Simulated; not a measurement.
## Field-gradient calculation, with input and output: MnO

The run: field-gradient calculation of MnO (P1, 4 atoms in the cell). Method and program: DFT, PBE, PAW with the program's default frozen-core files, scalar-relativistic, spin-polarised.

The structure derives from an entry of the Crystallography Open Database. It belongs to a series of runs on one base structure; here: equal xy, yz and zx shear strains of +1 %, PAW files. Figures and captions count atoms from 1; the log counts them from 0 in places.

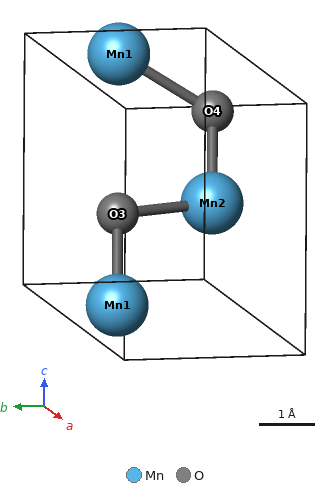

The input geometry (ball-and-stick view of the cell of the calculation, seen at an oblique angle; atoms are numbered from 1 in the order of the input).

Input file:
```yaml
crystal:
  lattice:
    - [3.3717009293, 0.0168585047, 0.0168585047]
    - [-1.6712505713, 2.9115494064, 0.006170641]
    - [0.0269275, 0.0269275, 5.3855]
  atoms:
    - { symbol: Mn, position: [0.3333333333, 0.6666666667, 0.01096], spin: 4.0 }
    - { symbol: Mn, position: [0.6666666667, 0.3333333333, 0.51096], spin: 4.0 }
    - { symbol: O, position: [0.3333333333, 0.6666666667, 0.37547] }
    - { symbol: O, position: [0.6666666667, 0.3333333333, 0.87547] }
magnetization:
  spin_polarized: true
kpoints:
  mp_grid: { grid: [14, 14, 8] }
scf:
  occupations: { method: fermi_dirac, width: 0.05 }
hamiltonian:
  xc: pbe
  pseudopotentials: { kind: paw }
output:
  forces: true
  stress: true
  eigenvalues: true
  efg: { contact_densities: true }
```

Run as:
```bash
dft run input.yaml --threads 1 --pin off --max-ram 6144MiB --backend cpu --events-out ev --progress --plain --runs-dir out
```

The program's output:
```
Engine: dft, x86_64-unknown-linux-gnu
Pseudopotentials: kind: paw
Pseudopotential: Mn, paw, valence charge 15, recommended cutoff 420 eV (normal), Mn.paw
Pseudopotential: O, paw, valence charge 6, recommended cutoff 420 eV (normal), O.paw
Functional definition: PBE
  parameter kappa = 0.804
  parameter beta = 0.06672455060314922
  exchange = pbe_x(kappa = kappa, mu = beta*pi^2/3)
  correlation = pbe_c(beta = beta)
Crystal: 4 atoms, lattice volume = 53.018 Å³
Basis set: ecut = 420 eV, 1059 PW (Γ), exchange–correlation on 48×48×72 points (8 copies of the dense FFT grid, shifted against one another)
Bands: 30, of which v1, the nominal top of the filled ones, is band 21 counted from 1 (20 counted from 0)
Symmetry: 1 space group operations
Space group: P1 (ITA 1), of the structure as read, at distance tolerance 3.8e-5 Å
Magnetic group: BNS 1.1 (UNI 1), of the structure as read, at distance tolerance 3.8e-5 Å
k-points: 788 of 1568 (time reversal used)
Non-local potential: Mn, projectors of the file, l = 0: 3, l = 1: 2, l = 2: 3, l = 3: 1
Non-local potential: O, projectors of the file, l = 0: 2, l = 1: 2, l = 2: 1
PAW form: soft (Blöchl's): semilocal exchange-correlation on the pseudo side does not see the compensation charge
PAW one-centre angular grid: Mn, 590 points (default); XC on 64 Gauss nodes
PAW one-centre angular grid: O, 110 points (default); XC on 64 Gauss nodes
Initial density: superposition of atomic densities (chi_scale 0.1, normalization cell, long waves kept (reshape's long-wave potential 0.00 eV rms))
Starting moments: Σ|m| = 8 μB on 2 of 4 sites
Initial wavefunctions: pseudopotential atomic-orbital guess
Functional: x = pbe(κ = 0.804, μ = 0.2195149727645171), c = pbe(β = 0.06672455060314922)
SCF iter   1: F=—  HF=-8933.121463 eV  |F-HF|=—  |Δ(HF+E_count)|=         —  Δρ=1.40e-1 (↑1.40e-1 ↓4.92e-2)  dr2=9.33e0  dr2_m=2.79e0  M=9.845 μB ∫|m|=9.845 μB  β_m=0.30  ethr=3.10e-3  ⟨swp⟩=5.0  Hψ=160815  notcnv=0
Mixer restart at iter 1: flushing history
preconditioner: auto → Kerker (q_TF=auto, 2.624 Å⁻¹)  [metal: Δε(μ)=0.003 eV  Ē_g=9.687 eV  σ=0.050 eV  W_gap=0.02  n_scr=22 (ndim 8)  ℏωp=26.0 eV  f_vac=0.000  D(μ)=1.64/eV (n_scr^D=10)]
spin=Collinear: Kerker preconditioning applied to the charge; magnetization (m = ρ↑ − ρ↓) channel mixes plain (no charge-response kernel on spin).
SCF iter   2: F=—  HF=-8932.485925 eV  |F-HF|=—  |Δ(HF+E_count)|=   6.36e-1  Δρ=8.12e-2 (↑8.12e-2 ↓3.05e-2)  dr2=2.66e0  dr2_m=1.23e0  M=9.977 μB ∫|m|=9.977 μB  β_m=0.47  ethr=3.10e-3  ⟨swp⟩=3.0  Hψ=108637  notcnv=0  defer=2496
SCF iter   3: F=—  HF=-8932.366468 eV  |F-HF|=—  |Δ(HF+E_count)|=   1.19e-1  Δρ=1.63e-2 (↑1.63e-2 ↓1.34e-2)  dr2=3.72e-1  dr2_m=4.15e-2  M=9.980 μB ∫|m|=9.980 μB  β_m=0.55  ethr=3.10e-3  ⟨swp⟩=3.0  Hψ=89722  notcnv=0  defer=2496
SCF iter   4: F=—  HF=-8932.325842 eV  |F-HF|=—  |Δ(HF+E_count)|=   4.06e-2  Δρ=6.67e-3 (↑6.67e-3 ↓5.96e-3)  dr2=7.94e-2  dr2_m=3.48e-3  M=9.990 μB ∫|m|=9.990 μB  β_m=0.78  ethr=8.85e-4  ⟨swp⟩=2.2  Hψ=68496  notcnv=0  defer=2480
SCF iter   5: F=—  HF=-8932.337249 eV  |F-HF|=—  |Δ(HF+E_count)|=         —  Δρ=4.40e-3 (↑4.40e-3 ↓2.24e-3)  dr2=1.31e-2  dr2_m=1.27e-3  M=9.991 μB ∫|m|=9.991 μB  β_m=0.78  ethr=1.89e-4  ⟨swp⟩=2.1  Hψ=76959  notcnv=0  defer=2480
Mixer restart at iter 5: flushing history
SCF iter   6: F=—  HF=-8932.341258 eV  |F-HF|=—  |Δ(HF+E_count)|=   4.01e-3  Δρ=1.66e-3 (↑1.66e-3 ↓1.04e-3)  dr2=3.59e-3  dr2_m=2.02e-4  M=9.995 μB ∫|m|=9.995 μB  β_m=0.75  ethr=3.11e-5  ⟨swp⟩=2.0  Hψ=88978  notcnv=0  defer=2480
SCF iter   7: F=—  HF=-8932.342191 eV  |F-HF|=—  |Δ(HF+E_count)|=   9.32e-4  Δρ=9.59e-4 (↑9.59e-4 ↓7.05e-4)  dr2=1.28e-3  dr2_m=4.95e-5  M=9.994 μB ∫|m|=9.994 μB  β_m=0.87  ethr=8.55e-6  ⟨swp⟩=2.3  Hψ=85730  notcnv=0  defer=2480
SCF iter   8: F=—  HF=-8932.343182 eV  |F-HF|=—  |Δ(HF+E_count)|=   9.91e-4  Δρ=3.89e-4 (↑3.89e-4 ↓3.54e-4)  dr2=3.31e-4  dr2_m=6.27e-6  M=9.994 μB ∫|m|=9.994 μB  β_m=0.94  ethr=3.06e-6  ⟨swp⟩=2.0  Hψ=67783  notcnv=0  defer=2480
SCF iter   9: F=—  HF=-8932.343531 eV  |F-HF|=—  |Δ(HF+E_count)|=   3.49e-4  Δρ=1.72e-4 (↑1.72e-4 ↓1.17e-4)  dr2=3.15e-5  dr2_m=1.56e-6  M=9.994 μB ∫|m|=9.994 μB  β_m=0.97  ethr=7.88e-7  ⟨swp⟩=2.0  Hψ=64077  notcnv=0  defer=2480
SCF iter  10: F=—  HF=-8932.343713 eV  |F-HF|=—  |Δ(HF+E_count)|=   1.82e-4  Δρ=3.74e-5 (↑3.74e-5 ↓3.46e-5)  dr2=2.04e-6  dr2_m=6.99e-8  M=9.995 μB ∫|m|=9.995 μB  β_m=0.98  ethr=7.50e-8  ⟨swp⟩=2.2  Hψ=70550  notcnv=0  defer=2480
SCF iter  11: F=—  HF=-8949.051097 eV  |F-HF|=—  |Δ(HF+E_count)|=         —  Δρ=4.56e-1 (↑4.56e-1 ↓4.33e-1)  dr2=2.32e-1  dr2_m=9.61e1  M=0.066 μB ∫|m|=8.899 μB  β_m=1.00  ethr=4.85e-9  ⟨swp⟩=2.4  Hψ=72564  notcnv=0  defer=2480
Mixer restart at iter 11: flushing history
SCF iter  12: F=—  HF=-8933.267560 eV  |F-HF|=—  |Δ(HF+E_count)|=    1.58e1  Δρ=4.93e-2 (↑5.86e-3 ↓4.93e-2)  dr2=8.89e-1  dr2_m=3.01e-1  M=-0.002 μB ∫|m|=9.132 μB  β_m=0.98  ethr=1.19e-4  ⟨swp⟩=4.0  Hψ=130665  notcnv=0  defer=2482
SCF iter  13: F=—  HF=-8933.264545 eV  |F-HF|=—  |Δ(HF+E_count)|=   3.01e-3  Δρ=4.34e-2 (↑1.24e-2 ↓4.34e-2)  dr2=9.71e-1  dr2_m=1.36e-1  M=0.036 μB ∫|m|=9.041 μB  β_m=0.75  ethr=1.19e-4  ⟨swp⟩=3.9  Hψ=125915  notcnv=0  defer=4290
SCF iter  14: F=—  HF=-8932.886698 eV  |F-HF|=—  |Δ(HF+E_count)|=   3.78e-1  Δρ=3.45e-3 (↑3.24e-3 ↓3.45e-3)  dr2=1.26e-3  dr2_m=4.99e-3  M=-0.000 μB ∫|m|=9.132 μB  β_m=0.87  ethr=1.19e-4  ⟨swp⟩=3.5  Hψ=111803  notcnv=0  defer=4264
SCF iter  15: F=—  HF=-8932.889413 eV  |F-HF|=—  |Δ(HF+E_count)|=   2.71e-3  Δρ=2.18e-3 (↑2.18e-3 ↓1.14e-3)  dr2=4.43e-3  dr2_m=4.22e-4  M=0.003 μB ∫|m|=9.147 μB  β_m=0.72  ethr=3.00e-6  ⟨swp⟩=2.0  Hψ=95811  notcnv=0  defer=4265
SCF iter  16: F=—  HF=-8932.888268 eV  |F-HF|=—  |Δ(HF+E_count)|=   1.15e-3  Δρ=9.85e-4 (↑3.54e-4 ↓9.85e-4)  dr2=7.56e-4  dr2_m=1.46e-4  M=0.001 μB ∫|m|=9.145 μB  β_m=0.81  ethr=3.00e-6  ⟨swp⟩=2.0  Hψ=88553  notcnv=0  defer=4265
SCF iter  17: F=—  HF=-8932.888127 eV  |F-HF|=—  |Δ(HF+E_count)|=   1.41e-4  Δρ=4.31e-4 (↑2.39e-4 ↓4.31e-4)  dr2=5.97e-5  dr2_m=4.85e-5  M=0.000 μB ∫|m|=9.145 μB  β_m=0.85  ethr=1.80e-6  ⟨swp⟩=2.3  Hψ=63594  notcnv=0  defer=4265
SCF iter  18: F=—  HF=-8932.888128 eV  |F-HF|=—  |Δ(HF+E_count)|=   4.42e-7  Δρ=1.65e-4 (↑8.61e-5 ↓1.65e-4)  dr2=2.55e-5  dr2_m=1.54e-6  M=-0.000 μB ∫|m|=9.146 μB  β_m=0.92  ethr=1.42e-7  ⟨swp⟩=2.0  Hψ=63364  notcnv=0  defer=4265
SCF iter  19: F=—  HF=-8932.888130 eV  |F-HF|=—  |Δ(HF+E_count)|=   2.43e-6  Δρ=7.77e-5 (↑2.90e-5 ↓7.77e-5)  dr2=5.50e-6  dr2_m=7.40e-7  M=-0.000 μB ∫|m|=9.146 μB  β_m=0.96  ethr=6.07e-8  ⟨swp⟩=2.1  Hψ=74969  notcnv=0  defer=4265
SCF iter  20: F=—  HF=-8932.888130 eV  |F-HF|=—  |Δ(HF+E_count)|=   5.35e-8  Δρ=2.22e-5 (↑1.40e-5 ↓2.22e-5)  dr2=8.84e-7  dr2_m=2.45e-8  M=-0.000 μB ∫|m|=9.146 μB  β_m=0.94  ethr=1.31e-8  ⟨swp⟩=2.3  Hψ=59501  notcnv=0  defer=4265
SCF iter  21: F=—  HF=-8932.888130 eV  |F-HF|=—  |Δ(HF+E_count)|=   3.45e-8  Δρ=4.53e-6 (↑3.51e-6 ↓4.53e-6)  dr2=5.69e-8  dr2_m=8.42e-10  M=-0.000 μB ∫|m|=9.146 μB  β_m=0.97  ethr=2.10e-9  ⟨swp⟩=2.1  Hψ=58589  notcnv=0  defer=4265
SCF iter  22: F=-8932.888130 eV  HF=-8932.888130 eV  |F-HF|=2.96e-9  |Δ(HF+E_count)|=   1.56e-8  Δρ=1.95e-6 (↑1.95e-6 ↓1.74e-6)  dr2=9.73e-9  dr2_m=2.01e-10  M=-0.000 μB ∫|m|=9.146 μB  ethr=1.35e-10  ⟨swp⟩=7.5  Hψ=195334  notcnv=0
SCF 1 converged in 22 iterations: F = -8932.888130 eV  dr2 = 9.73e-9
  greatest PAW one-centre occupation: 1.004 electrons in one spin orbital (limit 2), on the Mn atom at site 1 (counted from 0), in its partial waves of l = 1
WARN: the starting moments were not kept: 1 of 2 ended reversed and 1 kept their direction, counting a site from 0.1 μB. The largest reversed, site 1 (counted from 0, in the order of the report's site_moments_mub), started with +4.0 μB and closes at -3.7e0 μB in its sphere. The net magnetisation is 1.8e-4 μB in size, at most 0.1 of the 8 μB that the starting moments add up to as vectors. The SCF closed on another magnetic arrangement than the starting moments describe; that does not show which of the two is lower. To try another start: change the starting moments (crystal.atoms[].spin, magnetization.per_species, magnetization.initial_magnetization, or on a non-collinear deck that types none of these the spinor_matrix: blocks that start its atoms; where the total moment is fixed, keep their sum and leave initial_magnetization as it is; typed ones take the place of any that the run laid by itself, positive ones on a crystal's lanthanoids without a Hubbard term where scf.initial_density.shell_occupations: [] is typed); see also scf.mixing.spin_hold.
SCF converged after 22 iterations
Magnetization: -0.0002 μB (20.9999 up, 21.0001 down)
Absolute magnetization: 9.1457 μB (∫|ρ↑−ρ↓|, with the PAW one-centre terms)
Spin contamination: 4.6529 ħ² per cell (⟨S²⟩ above its minimum at these occupations)
Per-site moments (μB) at R_I (Å): [(3.697530386467522, 0.8097860434544435), (-3.6977802038170937, 0.8097860434544436), (-0.08196735941530686, 0.8097860434544435), (0.08201492865901915, 0.8097860434544436)]
Free energy (F): -8932.888130 eV
Harris-Foulkes:  -8932.888130 eV  (|F-HF|=2.96e-9)
Internal energy: -8932.886417 eV  (E = F + TS)
E sigma→0 (E₀):  -8932.887274 eV
Entropy (-TS):   -0.001713 eV (-0.428 meV/atom)
Fermi energy:    10.165936 eV
--- Per-component energies (eV) ---
  E_band       = -614.124291
  E_kinetic    = 947.563253
  E_local      = -5219.096810  (includes V_loc(G=0)·N_el)
  E_nonlocal   = 601.516121
  E_hartree    = 2107.332685
  E_xc         = -368.675569
  E_vxc        = -470.856541  (∫ρ·V_xc dr)
  E_paw        = -2929.286658  (= ΣΔE_a)
  E_vpaw       = -687.925101  (= ΣTr[D̂ρ^β])
  E_aug_tail   = 0.004803  (compensation charges beyond the density's cutoff)
  E_ewald      = -4072.244241
  E_smearing   = -0.001713  (= −TS)
  E_closure    = 0.000000  (closes the sum)
  Σ components = -8932.888130   (vs F -8932.888130, Δ=0.00e0)
--- Forces (eV/Å), atoms counted from 1 ---
  atom   1  Mn    -0.06402491    -0.02653764    -0.08308146
  atom   2  Mn     0.00991765    -0.02750249    -0.08452414
  atom   3  O     -0.01987120     0.02762944     0.08450352
  atom   4  O      0.07397586     0.02641054     0.08310120
  max |Σ_I F_I| component: 2.61e-6 eV/Å
--- Stress (GPa, compression-positive) ---
       -0.544478      -0.498000      -0.240152
       -0.498000      -0.546305      -0.240007
       -0.240152      -0.240007      -0.225738
  P = ⅓ Tr σ = -0.4388 GPa (-4.388 kbar)
--- PAW observables at the nuclei: V_zz in 10²¹ V/m², potentials from the cell's mean, atoms counted from 1 ---
  atom   1  Mn V_zz =    -2.382201   η = 0.2678   by run symmetry: allowed
            electrostatic potential = -3029.230955 V   contact ρ = 87782.307048 e/Å³   contact ρ_s (e/Å³): all electrons -3.632115, valence +5.305268
  atom   2  Mn V_zz =    -2.384244   η = 0.1466   by run symmetry: allowed
            electrostatic potential = -3029.231056 V   contact ρ = 87782.300893 e/Å³   contact ρ_s (e/Å³): all electrons +3.633233, valence -5.304754
  atom   3  O  V_zz =    +0.174102   η = 0.3183   by run symmetry: allowed
            electrostatic potential = -623.340733 V   contact ρ = 2157.010943 e/Å³   contact ρ_s (e/Å³): all electrons -1.004580, valence -1.113193
  atom   4  O  V_zz =    +0.122945   η = 0.7341   by run symmetry: allowed
            electrostatic potential = -623.340593 V   contact ρ = 2157.011113 e/Å³   contact ρ_s (e/Å³): all electrons +1.005070, valence +1.113736
--- Band table (eV; the first three rows and the last of 1576) ---
  k-point 0 ↑: bands = ["-70.9869", "-66.3337", "-39.7621", "-39.7570", "-39.7241", "-35.2178", "-35.1809", "-35.1752", "-9.2006", "-8.6646", "3.8854", "4.7290", "4.7436", "4.8465", "5.5668", "5.6034", "8.0539", "8.0668", "9.2307", "9.8620", "9.9623", "9.9984", "12.2247", "12.2443", "13.1634", "13.6051", "13.6293", "15.1791", "17.1610", "22.6326"]
  k-point 1 ↑: bands = ["-70.9869", "-66.3337", "-39.7621", "-39.7570", "-39.7241", "-35.2178", "-35.1809", "-35.1752", "-9.1820", "-8.6824", "3.8829", "4.7289", "4.7438", "4.7731", "5.5574", "5.5936", "8.0673", "8.0793", "9.2485", "9.9681", "10.0103", "10.0752", "12.2243", "12.2433", "13.1449", "13.5884", "13.6125", "14.8845", "17.4787", "22.6084"]
  k-point 2 ↑: bands = ["-70.9869", "-66.3337", "-39.7621", "-39.7570", "-39.7241", "-35.2178", "-35.1809", "-35.1752", "-9.1304", "-8.7322", "3.8884", "4.5881", "4.7318", "4.7458", "5.5348", "5.5704", "8.0996", "8.1093", "9.3299", "9.9968", "10.0409", "10.5883", "12.2239", "12.2414", "13.0379", "13.5470", "13.5713", "14.3364", "18.1544", "22.0640"]
  k-point 787 ↓: bands = ["-70.9850", "-66.3323", "-39.7833", "-39.7647", "-39.7209", "-35.2144", "-35.2100", "-35.1863", "-8.7196", "-8.5617", "3.6663", "3.9099", "5.0231", "5.0376", "5.3309", "5.6293", "8.2400", "8.2579", "8.4385", "9.3693", "9.4059", "11.7610", "12.1356", "12.4711", "12.8807", "13.0593", "15.0394", "15.8883", "17.1940", "18.1345"]
```

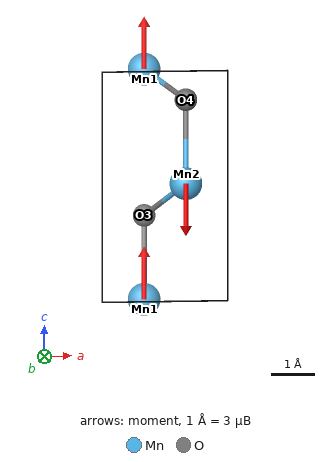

Magnetic moments of the sites as red arrows (ball-and-stick view of the cell of the calculation, along the b axis; atoms are numbered from 1 in the order of the input); small moments hardly show. The run is collinear, so the axis drawn is arbitrary. Site moments: Mn2 (−3.70 μB); Mn1 (3.70 μB); O4 (0.08 μB); O3 (−0.08 μB). They are counted near the atoms and needn't add up to the moment of the cell.

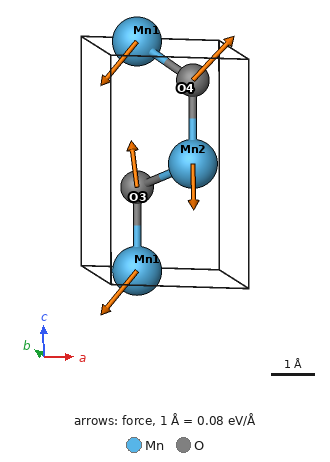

Forces on the atoms as orange arrows (ball-and-stick view of the cell of the calculation, seen slightly off an axis; atoms are numbered from 1 in the order of the input). The largest act on O4 (0.11 eV/Å); Mn1 (0.11 eV/Å); O3 (0.09 eV/Å); Mn2 (0.09 eV/Å). The geometry is not a stationary point of this energy.

Results in brief:

- outcome: converged
- space group (tolerance 0.01 Å): P1 (1)
- electrons treated: 42
- free energy: −8932.8881 eV
- Fermi energy: 10.166 eV
- net moment of the cell: 0.00 μB
- integrated absolute moment: 9.15 μB
- pressure: −0.44 GPa
- field gradient V_zz (10²¹ V/m²): Mn −2.38, Mn −2.38, O 0.17, O 0.12
- largest force (length of the vector): 0.114 eV/Å
- hardware: 1 thread of Intel Xeon (Granite Rapids), 64 GiB of memory available, shared host
- wall time: 4.1 min
- peak memory: 2.8 GiB

The program warns: some starting moments were not kept; the state was not tested for a lower one.
